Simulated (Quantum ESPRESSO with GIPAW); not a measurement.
# Chemical-shift anisotropy of ¹³C in CH₂ClF

CH₂ClF, monoclinic, space group P2₁ (No. 4). The magnetic shielding tensors come from a GIPAW calculation (PBEsol, Quantum ESPRESSO), after the atoms had been relaxed in the given cell. The plot shows what the C site would give in a powder that doesn't spin, from the shielding tensor alone; couplings to other nuclei are left out, and 1.8 ppm of broadening is added. No reference line is used, so all values count from the isotropic shift.

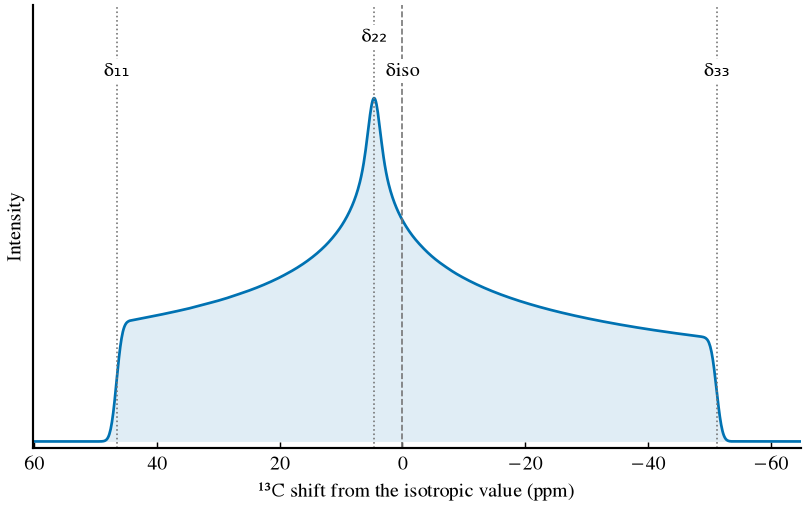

Each C atom has one F, one Cl and two H at 1.10 to 1.78 Å. The pattern begins at δ₁₁ = 46.5 ppm, peaks at δ₂₂ = 4.6 ppm and ends at δ₃₃ = −51.2 ppm: the shifts with the field along each of the tensor's own axes. The span is 97.7 ppm. Fast spinning at the magic angle would gather all this into one line at zero, the mean of the three.

Measured cost of this study's runs, whether or not they are used above (PBEsol, H2CClF, 10 atoms, k-mesh 3×4×2, cutoff 55 Ry), all on 4 MPI ranks of Arm Neoverse V1, shared host:

| program | run | wall time |
| --- | --- | --- |
| Quantum ESPRESSO | SCF | 21 s |
| Quantum ESPRESSO's gipaw.x | NMR shieldings | 93 s |

Each time is that of one step. Some steps read the files of earlier runs, which need not all be listed here.

[This study's Quantum ESPRESSO runs used a patched development version (8.0dev).]
